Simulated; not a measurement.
# Simulated XPS, UPS and emission spectra of CoSi, part 2 of 4

What would valence photoemission of CoSi look like, and what sets its shape?

What experiments report for this system:
- Band energy, maximum splitting of the lower double Weyl branches midway between Gamma and R: 0.4 eV (ARPES with photon energy varied along Gamma-R; single crystal by chemical vapour transport, cleaved along (001); 25 K; Splitting between two branches, not an energy relative to the Fermi level; taken from second-derivative intensity and EDCs). “Observation of Chiral Fermions with a Large Topological Charge and and Associated Fermi-Arc Surface States in CoSi”, 2018, arxiv:1809.01312.
- Band energy, flat band at Gamma, energy below the Fermi level: 5 meV (ARPES; single crystals from earlier work; Literature ARPES value; position relative to Fermi level possibly shifted by internal electron doping or correlation). Quoted in “Chirality locking charge density waves in a chiral crystal”, 2022, pmc:9133074.

DFT, PBEsol, plane-wave PAW, default files, scalar-relativistic (the session's first sound run).

So far: Starting point; Self-consistent run, DOS and bands.

The database entry behind the starting cell differs from later determinations by our own check (0.1 to 0.3 % short, probably kX units), so it need not match the best structure at ambient conditions.

## Step 2: Self-consistent run, DOS and bands (continued)

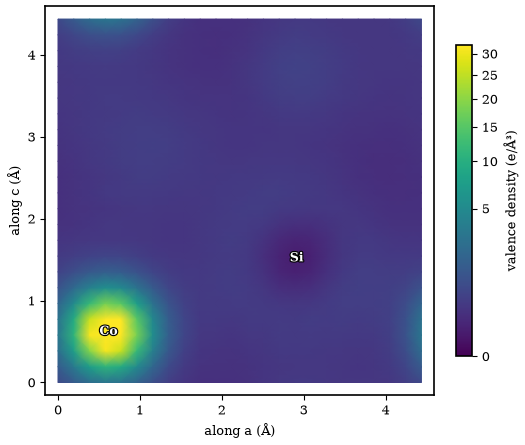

Valence density in the ac plane at fractional y = 0.140, with atoms of Co and Si within 0.2 Å of it. It is the smooth field of the valence electrons, not physical close to the nuclei. The colour scale is stretched toward low values.

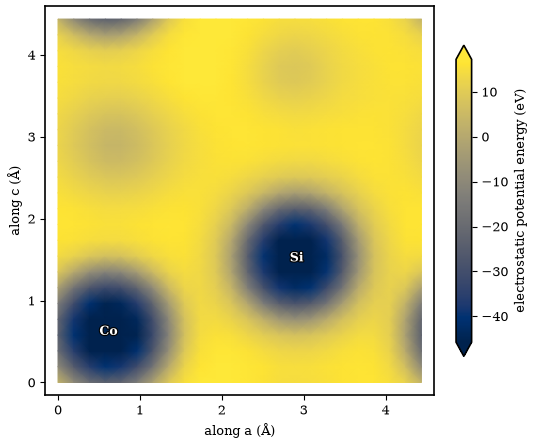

Electrostatic potential energy in the ac plane at fractional y = 0.140, with atoms of Co and Si within 0.2 Å of it. With pseudopotentials it is smooth inside the atoms' cores, unlike the true potential.

Recipe: projected DOS times atomic cross section and asymmetry factor (unpolarised light, 90° from the beam), occupied states only, Fermi edge at 20 K, a Lorentzian width of 0.1 eV growing by 0.03 eV per eV of binding energy, and a resolution of 0.1 eV. Curves are cut 10 eV under the photon energy, above any shell that the free atom's threshold puts out of reach, or at the lower edge of the window: 11.2 eV at 21.2 eV, 15.2 eV at 150 eV, 15.2 eV at 1486.7 eV, 15.2 eV at 5414.7 eV and 15.2 eV at 5950 eV. A star in tables and legends marks shells that hold the states left over by the projection (2.1 % of the filled ones), a stand-in for orbitals that the files don't project on. Matrix elements of the solid and inelastic losses aren't modelled, nor non-dipole terms, which matter above 3 keV.

How the area divides among the shells (%):

```tsv
shell	21.2 eV	150 eV	1486.7 eV	5414.7 eV	5950 eV
Co 4s	0.4	0.3	4.0	19.3	20.9
Co 3d	88.0	95.0	76.2	32.8	29.5
Si 3s	3.2	1.7	14.7	43.4	45.3
Si 3p	7.6	3.0	4.5	3.6	3.4
```

Cross sections used, in Mb an electron:

```tsv
shell	21.2 eV	150 eV	1486.7 eV	5414.7 eV	5950 eV
Co 4s	0.043	0.015	3.4e-4	2.2e-5	1.8e-5
Co 3d	0.70	0.42	5.2e-4	3.3e-6	2.2e-6
Si 3s	0.13	0.041	5.3e-4	2.1e-5	1.6e-5
Si 3p	0.15	0.034	8.8e-5	1.1e-6	7.5e-7
```

At this lattice the functional leaves a pressure of -7.2 GPa, which narrows the bands against the functional's own equilibrium. The starting moments died away, so the state found is non-magnetic. At the Fermi level the DOS is 0.69 states/eV a cell, and on the broadened curves Co 3d holds 84 % of the total there.

## Step 3: With LDA

This step: DFT, LDA, plane-wave PAW, default files, scalar-relativistic.

The run is repeated with LDA on the same cell, to see how much the levels hang on the functional.

input.yaml reads:

```yaml
crystal:
  lattice:
    - [4.438, 0.0, 0.0]
    - [0.0, 4.438, 0.0]
    - [0.0, 0.0, 4.438]
  atoms:
    - { symbol: Co, position: [0.86, 0.64, 0.36], spin: 2.0 }
    - { symbol: Co, position: [0.64, 0.36, 0.86], spin: 2.0 }
    - { symbol: Co, position: [0.36, 0.86, 0.64], spin: 2.0 }
    - { symbol: Co, position: [0.14, 0.14, 0.14], spin: 2.0 }
    - { symbol: Si, position: [0.157, 0.343, 0.657] }
    - { symbol: Si, position: [0.343, 0.657, 0.157] }
    - { symbol: Si, position: [0.657, 0.157, 0.343] }
    - { symbol: Si, position: [0.843, 0.843, 0.843] }
magnetization:
  spin_polarized: true
kpoints:
  mp_grid: { grid: [8, 8, 8] }
  band_path:
    path:
      - [[0.0, 0.0, 0.0], [0.0, 0.5, 0.0], [0.5, 0.5, 0.0], [0.0, 0.0, 0.0], [0.5, 0.5, 0.5], [0.0, 0.5, 0.0]]
      - [[0.5, 0.5, 0.5], [0.5, 0.5, 0.0], [0.5, 0.0, 0.0]]
    npoints: 12
scf:
  occupations: { method: fermi_dirac, width: 0.05 }
  n_extra_bands: 20
hamiltonian:
  xc: lda
  pseudopotentials: { kind: paw }
output:
  forces: true
  stress: true
  dos:
    projected: true
    de: 0.05
    e_range: [-28, 12]
    nscf_kmesh: { grid: [12, 12, 12] }
  fatbands: true
```

Launch:

```
> dft run input.yaml --threads 4 --pin off --max-ram 8192MiB --backend cpu --events-out ev --progress --plain --runs-dir out
```

Numbers of over 12 decimals in the logs are rounded to 6 here.

Log:

```text
[...]
Crystal: 8 atoms, lattice volume = 87.410 Å³
Basis set: ecut = 420 eV, 1743 PW (Γ)
Bands: 62, of which v1, the nominal top of the filled ones, is band 42 counted from 1 (41 counted from 0)
Symmetry: 12 space group operations
[...]
k-points: 45 of 512 (time reversal used)
[...]
Starting moments: Σ|m| = 8 μB on 4 of 8 sites
[...]
SCF iter   1: F=—  HF=-22688.863248 eV  |F-HF|=—  |Δ(HF+E_count)|=         —  Δρ=2.38e-1 (↑2.38e-1 ↓1.30e-1)  dr2=6.95e0  dr2_m=2.65e1  M=0.269 μB ∫|m|=0.722 μB  β_m=0.30  ethr=3.10e-3  ⟨swp⟩=5.9  Hψ=22495  notcnv=0  defer=161
[...]
SCF iter  12: F=-22691.597793 eV  HF=-22691.597793 eV  |F-HF|=5.93e-10  |Δ(HF+E_count)|=  2.98e-10  Δρ=5.59e-7 (↑4.56e-7 ↓5.59e-7)  dr2=6.93e-10  dr2_m=2.47e-12  M=-0.000 μB ∫|m|=0.000 μB  ethr=1.31e-11  ⟨swp⟩=8.2  Hψ=24104  notcnv=0
SCF 1 converged in 12 iterations: F = -22691.597793 eV  dr2 = 6.93e-10
[...]
NSCF: frozen V_eff on 86 k-points
[...]
SCF converged after 12 iterations
Magnetization: -0.0000 μB (42.0000 up, 42.0000 down)
Absolute magnetization: 0.0000 μB (∫|ρ↑−ρ↓|, with the PAW one-centre terms)
[...]
Per-site moments (μB) at R_I (Å): [(-1.9737678995576396e-7, 0.941734), (-1.9737679020117132e-7, 0.941734), (-1.9737678964524022e-7, 0.941734), (-1.9737678964178872e-7, 0.941734), (3.892721060253138e-8, 0.941734), (3.892721073108638e-8, 0.941734), (3.892721084052435e-8, 0.941734), (3.892721088535731e-8, 0.941734)]
Free energy (F): -22691.597793 eV
[...]
Internal energy: -22691.583446 eV  (E = F + TS)
E sigma→0 (E₀):  -22691.590619 eV
Entropy (-TS):   -0.014347 eV (-1.793 meV/atom)
Fermi energy:    16.313434 eV
[...]
--- Forces (eV/Å), atoms counted from 1 ---
  atom   1  Co    -0.08290329     0.08290329    -0.08290329
  atom   2  Co     0.08290329    -0.08290329    -0.08290329
  atom   3  Co    -0.08290329    -0.08290329     0.08290329
  atom   4  Co     0.08290329     0.08290329     0.08290329
  atom   5  Si     0.07357121    -0.07357121     0.07357121
  atom   6  Si    -0.07357121     0.07357121     0.07357121
  atom   7  Si     0.07357121     0.07357121    -0.07357121
  atom   8  Si    -0.07357121    -0.07357121    -0.07357121
  max |Σ_I F_I| component: 1.94e-16 eV/Å
--- Stress (GPa, compression-positive) ---
      -12.722338      -0.000000       0.000000
       -0.000000     -12.722338       0.000000
        0.000000       0.000000     -12.722338
  P = ⅓ Tr σ = -12.7223 GPa (-127.223 kbar)
--- Band table (eV; the first three rows and the last of 90) ---
  k-point 0 ↑: bands = [... 38 lower, 15.5094, 15.5094, 16.2706, 16.2706, 16.2706, 18.7499, 18.7499, 18.7499, ... 16 higher]
  k-point 1 ↑: bands = [... 38 lower, 15.5097, 15.5471, 16.0816, 16.2262, 16.5685, 18.2582, 18.4102, 18.7489, ... 16 higher]
  k-point 2 ↑: bands = [... 38 lower, 15.5177, 15.6278, 15.9550, 16.1001, 17.0255, 17.9135, 17.9473, 18.2045, ... 16 higher]
  k-point 44 ↓: bands = [... 38 lower, 15.0531, 15.0531, 16.0613, 16.0613, 16.0613, 16.0613, 21.5650, 21.5650, ... 16 higher]
```

Elapsed: 73 s, on 4 threads of Arm Neoverse V2, shared host; peak memory 0.86 GiB; 4.8 min of CPU time.

This step gave:

| Item | Value |
| --- | --- |
| free energy | -22691.5978 eV |
| energy at zero smearing | -22691.5906 eV |
| smearing term TS | 0.01435 eV |
| Fermi energy | 16.31 eV |
| pressure | -12.72 GPa |
| share of occupied states in no projected shell | 0.0204 of the occupied states in the window |
| DOS at the Fermi level | 0.7143 states/eV/cell |

Electronic bands along the path, in eV, zero at the Fermi level; # counts the bands kept:

```tsv
point	up #25	up #26	up #27	up #28	down #25	down #26	down #27	down #28
Γ	-0.04	-0.04	-0.04	2.44	-0.04	-0.04	-0.04	2.44
X	-0.51	-0.51	0.97	0.97	-0.51	-0.51	0.97	0.97
M	-0.06	-0.06	0.54	0.54	-0.06	-0.06	0.54	0.54
Γ	-0.04	-0.04	-0.04	2.44	-0.04	-0.04	-0.04	2.44
R	-0.25	-0.25	-0.25	-0.25	-0.25	-0.25	-0.25	-0.25
X	-0.51	-0.51	0.97	0.97	-0.51	-0.51	0.97	0.97
jump to R	-0.25	-0.25	-0.25	-0.25	-0.25	-0.25	-0.25	-0.25
M	-0.06	-0.06	0.54	0.54	-0.06	-0.06	0.54	0.54
X1	-0.51	-0.51	0.97	0.97	-0.51	-0.51	0.97	0.97
```

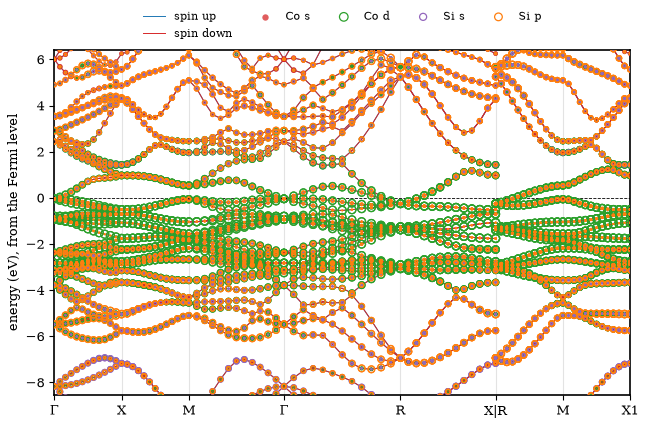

Electronic bands along the path; the two colours are the two spins; dots are coloured as in the legend, and their area grows with the weight.

The DOS has structure finer than the step of the table below, so its rows give means over 2 eV, whole bins alone (the curve runs from -15.1 to 9.28 eV). Peaks (eV: height): total -3.1: 11.0, -2.8: 21.2, -1.3: 12.4, -0.3: 10.5; Co 3d -3.1: 7.96, -2.8: 16.6, -1.3: 11.6, -0.3: 9.22; Si 3p -6.1: 2.36, -4.9: 2.90, -4.0: 3.07, -2.8: 2.78; Si 3s -10.6: 1.10, -9.1: 1.26, -7.1: 0.827, 2.1: 1.09; Co 4s 3.0: 0.644, 4.1: 0.714, 4.7: 0.803, 8.0: 0.668.

* holds the states left over by the projection beside any projected weight of its own. DOS against E, zero at the Fermi level; means over each step; values in states/eV/cell:

```tsv
E (eV)	total	Co 3d	Si 3p	Si 3s	Co 4s	Co 4p*
-14	0.102	3.1e-4	0.00735	0.0465	0.0478	1.7e-4
-12	0.890	0.0140	0.194	0.432	0.243	0.00676
-10	1.38	0.0863	0.419	0.714	0.145	0.0172
-8	1.73	0.290	0.562	0.736	0.125	0.0217
-6	2.30	0.590	1.28	0.195	0.212	0.0303
-4	5.41	3.10	1.77	0.243	0.160	0.136
-2	10.7	9.09	1.03	0.101	0.114	0.323
0	4.83	4.05	0.540	0.105	0.0375	0.0990
2	3.40	1.46	1.02	0.586	0.183	0.156
4	3.68	0.677	1.53	0.428	0.556	0.489
6	3.21	0.279	1.42	0.167	0.438	0.899
8	2.98	0.137	0.815	0.0769	0.382	1.56
```

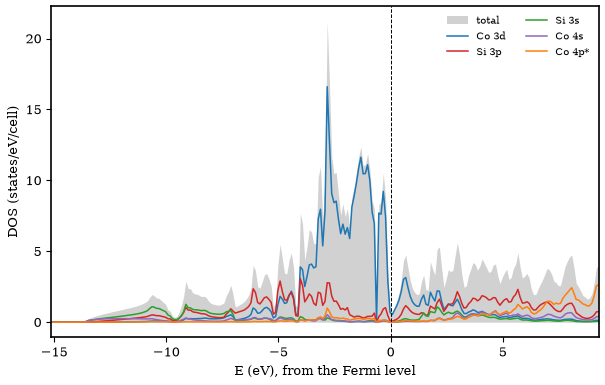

DOS, plotted against E.

This run's widths, added to any smearing of the DOS itself: Gaussian 0.1 eV, Lorentzian 0.2 eV plus 0.05 an eV of depth. Table of intensity by binding energy, zero at the Fermi level; values in % of the maximum within 13 eV:

```tsv
binding energy (eV)	21.2 eV	60 eV	900 eV	1486.7 eV	5950 eV
0	21.4	21.3	21.4	21.2	19.0
2	71.4	71.0	71.3	70.4	61.1
4	31.8	30.1	31.7	33.1	44.3
6	11.5	9.88	11.9	14.1	35.8
8	5.32	4.42	7.45	10.9	42.5
10	2.97	2.29	5.27	8.66	40.8
12	-	1.16	3.44	6.12	34.0
14	-	0.290	0.676	1.13	6.00
```

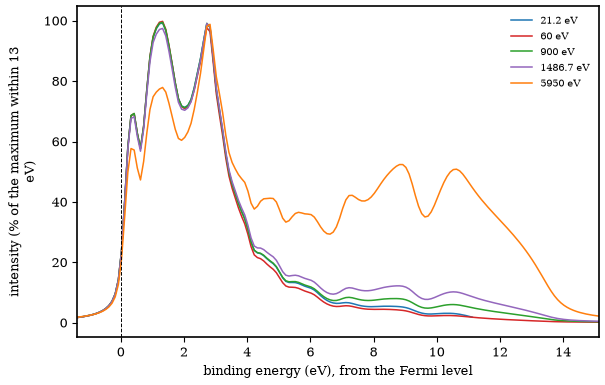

Intensity against binding energy.

Spectra as before, but with a recipe of its own (widths, and in some runs the light), which changes peak heights and what is resolved: Gaussian 0.1 eV, Lorentzian 0.2 eV plus 0.05 times the binding energy, unpolarised light, analyser at 54.7°, Fermi edge at 300 K; some photon energies differ too.

Side by side:

```tsv
quantity	this run	base run	difference
DOS at the Fermi level (states/eV/cell)	0.7143	0.6927	0.0216
```

No moment survives the cycle: this start ends non-magnetic.

## Step 4: Antiparallel moments

This step: DFT, PBEsol, plane-wave PAW, default files, scalar-relativistic.

The spectrum can hang on the magnetic order, so an antiparallel start is tried.

Edit input.yaml of step 3 so:

```diff
@@ -7,5 +7,5 @@
     - { symbol: Co, position: [0.86, 0.64, 0.36], spin: 2.0 }
-    - { symbol: Co, position: [0.64, 0.36, 0.86], spin: 2.0 }
+    - { symbol: Co, position: [0.64, 0.36, 0.86], spin: -2.0 }
     - { symbol: Co, position: [0.36, 0.86, 0.64], spin: 2.0 }
-    - { symbol: Co, position: [0.14, 0.14, 0.14], spin: 2.0 }
+    - { symbol: Co, position: [0.14, 0.14, 0.14], spin: -2.0 }
     - { symbol: Si, position: [0.157, 0.343, 0.657] }
@@ -27,3 +27,3 @@
 hamiltonian:
-  xc: lda
+  xc: pbesol
   pseudopotentials: { kind: paw }
```

Log:

```text
[...]
Crystal: 8 atoms, lattice volume = 87.410 Å³
Basis set: ecut = 420 eV, 1743 PW (Γ), exchange–correlation on 60×60×60 points (8 copies of the dense FFT grid, shifted against one another)
Bands: 62, of which v1, the nominal top of the filled ones, is band 42 counted from 1 (41 counted from 0)
Symmetry: 2 space group operations
[...]
k-points: 170 of 512 (time reversal used)
[...]
Starting moments: Σ|m| = 8 μB on 4 of 8 sites
Starting magnetic order: altermagnet, d-wave, planar spin-momentum locking; spin-degenerate planes through Γ normal to [0 0 1], [0 1 0] of the run's lattice
[...]
SCF iter   1: F=—  HF=-22860.740829 eV  |F-HF|=—  |Δ(HF+E_count)|=         —  Δρ=1.58e-1 (↑1.58e-1 ↓1.58e-1)  dr2=7.39e0  dr2_m=1.70e1  M=0.000 μB ∫|m|=1.998 μB  β_m=0.30  ethr=3.10e-3  ⟨swp⟩=5.9  Hψ=86445  notcnv=0  defer=676
[...]
SCF iter  14: F=-22863.686803 eV  HF=-22863.686803 eV  |F-HF|=3.09e-9  |Δ(HF+E_count)|=   2.87e-9  Δρ=1.01e-6 (↑1.01e-6 ↓9.65e-7)  dr2=3.35e-9  dr2_m=3.38e-12  M=0.000 μB ∫|m|=0.000 μB  ethr=3.90e-11  ⟨swp⟩=8.5  Hψ=98637  notcnv=0
SCF 1 converged in 14 iterations: F = -22863.686803 eV  dr2 = 3.35e-9
[...]
SCF converged after 14 iterations
Magnetization: 0.0000 μB (42.0000 up, 42.0000 down)
Absolute magnetization: 0.0000 μB (∫|ρ↑−ρ↓|, with the PAW one-centre terms)
[...]
Per-site moments (μB) at R_I (Å): [(7.294217422899452e-7, 0.941734), (-6.286762705037281e-7, 0.941734), (7.294217421816132e-7, 0.941734), (-6.286762706274158e-7, 0.941734), (1.569931283034148e-8, 0.941734), (-3.533007082184871e-8, 0.941734), (1.5699312813212696e-8, 0.941734), (-3.533007119172523e-8, 0.941734)]
Free energy (F): -22863.686803 eV
[...]
Internal energy: -22863.672544 eV  (E = F + TS)
E sigma→0 (E₀):  -22863.679674 eV
Entropy (-TS):   -0.014259 eV (-1.782 meV/atom)
Fermi energy:    16.525197 eV
[...]
--- Forces (eV/Å), atoms counted from 1 ---
  atom   1  Co    -0.13086224     0.13085424    -0.13086931
  atom   2  Co     0.13086110    -0.13086910    -0.13085405
  atom   3  Co    -0.13086224    -0.13085424     0.13086931
  atom   4  Co     0.13086110     0.13086910     0.13085405
  atom   5  Si     0.04022515    -0.04022700     0.04023094
  atom   6  Si    -0.04022165     0.04021979     0.04021597
  atom   7  Si     0.04022515     0.04022700    -0.04023094
  atom   8  Si    -0.04022165    -0.04021979    -0.04021597
  max |Σ_I F_I| component: 4.71e-6 eV/Å
--- Stress (GPa, compression-positive) ---
       -7.178951       0.000000       0.000000
        0.000000      -7.178952       0.000004
        0.000000       0.000004      -7.178951
  P = ⅓ Tr σ = -7.1790 GPa (-71.790 kbar)
--- Band table (eV; the first three rows and the last of 340) ---
  k-point 0 ↑: bands = [... 38 lower, 15.7214, 15.7214, 16.4823, 16.4823, 16.4823, 18.9716, 18.9716, 18.9716, ... 16 higher]
  k-point 1 ↑: bands = [... 38 lower, 15.7215, 15.7509, 16.2928, 16.4384, 16.7752, 18.4794, 18.6237, 18.9500, ... 16 higher]
  k-point 2 ↑: bands = [... 38 lower, 15.7287, 15.8366, 16.1614, 16.3136, 17.2219, 18.1337, 18.1521, 18.4165, ... 16 higher]
  k-point 169 ↓: bands = [... 38 lower, 15.2634, 15.2634, 16.2776, 16.2776, 16.2776, 16.2776, 21.8086, 21.8086, ... 16 higher]
```

Elapsed: 5.9 min, on 4 threads; peak memory 2.4 GiB; 23 min of CPU time.

This step gave:

```yaml
free_energy: -22863.6868 eV
energy_at_zero_smearing: -22863.6797 eV
smearing_term_ts: 0.01426 eV
fermi_energy: 16.53 eV
symmetry_operations: 2
pressure: -7.179 GPa
share_of_occupied_states_in_no_projected_shell: 0.0209 of the occupied states in the window
dos_at_the_fermi_level: 0.6927 states/eV/cell
```

The electronic bands at the labelled points (eV, zero at the Fermi level; # counts the bands kept):

```tsv
point	up #25	up #26	up #27	up #28	down #25	down #26	down #27	down #28
Γ	-0.04	-0.04	-0.04	2.45	-0.04	-0.04	-0.04	2.45
X	-0.51	-0.51	0.96	0.96	-0.51	-0.51	0.96	0.96
M	-0.06	-0.06	0.54	0.54	-0.06	-0.06	0.54	0.54
Γ	-0.04	-0.04	-0.04	2.45	-0.04	-0.04	-0.04	2.45
R	-0.25	-0.25	-0.25	-0.25	-0.25	-0.25	-0.25	-0.25
X	-0.51	-0.51	0.96	0.96	-0.51	-0.51	0.96	0.96
jump to R	-0.25	-0.25	-0.25	-0.25	-0.25	-0.25	-0.25	-0.25
M	-0.06	-0.06	0.54	0.54	-0.06	-0.06	0.54	0.54
X1	-0.51	-0.51	0.96	0.96	-0.51	-0.51	0.96	0.96
```

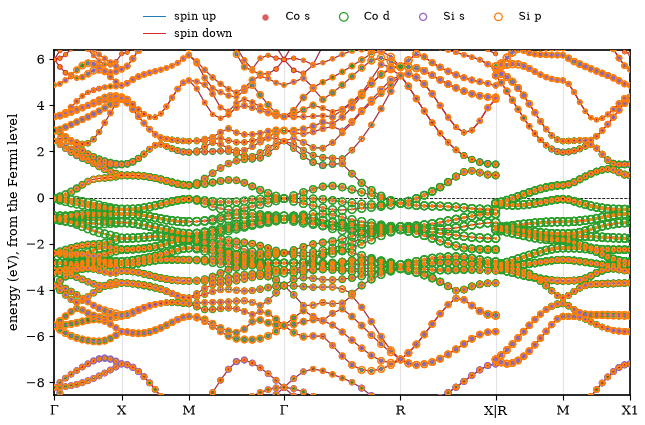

Electronic bands along the path; the two colours are the two spins; dots are coloured as in the legend, and their area grows with the weight.

Of the bands kept, 4 cross the Fermi level on this path, both spins counted.

(Part 2 of 4 ends here.)

[Logs are printed without paths, hosts, clocks, repeated set-up lines and the standing remarks that a program may print on its own settings, such as how far it seeks lower states.]

[Hosts, paths, dates, database ids (printed as entryN), source tags and the programs' standing remarks are cut or masked in the printed files.]

[Maps of the electrostatic potential energy from the program leave out the sawtooth potential of an applied field or a dipole correction, so their vacuum need not be flat; work functions include it.]

[Peak lists hold at most the 14 tallest peaks of each spectrum; further lines can be left out.]
